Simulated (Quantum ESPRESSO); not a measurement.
# Counting the atoms in a cell of TiCo

TiCo in the cubic space group Pm3̄m; a = 2.929 Å. This is the relaxed structure, by PBEsol in Quantum ESPRESSO.

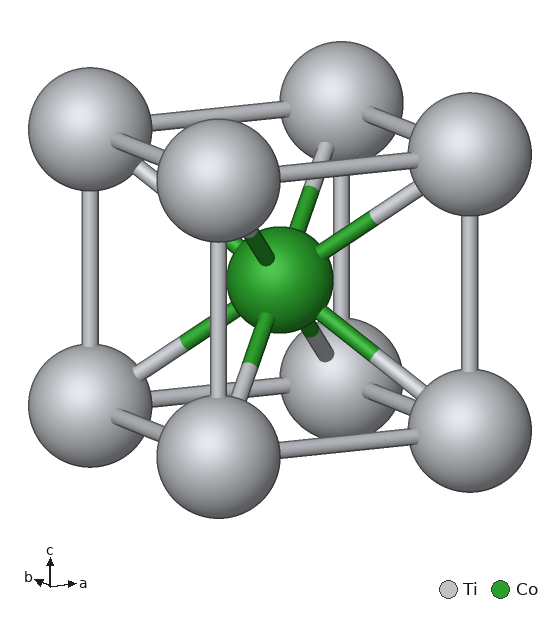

The picture shows more atoms than one cell owns: a corner is shared by eight cells, an edge by four and a face by two. That gives:

| element | place | drawn | share of each | atoms |
| --- | --- | --- | --- | --- |
| Ti | at a corner | 8 | 1/8 | 1 |
| Co | inside | 1 | 1 | 1 |

So the cell holds 1 Ti and 1 Co, which is one formula unit of TiCo.

Its volume is 25.14 Å³ and the atoms in it weigh 106.80 u, so the density is 106.80 × 1.6605 / 25.14 = 7.05 g/cm³.

The structure is taken as given: this run doesn't tell whether it is the form that the compound takes at room conditions.

The run (Quantum ESPRESSO's pw.x, cell relaxation, PBEsol, spin-polarised, TiCo, 2 atoms, k-mesh 10×10×10, cutoff 612.3 eV) took 2.3 min on 8 MPI ranks of AMD EPYC (Zen 3), shared host.

[This study's Quantum ESPRESSO runs used version 7.5.]
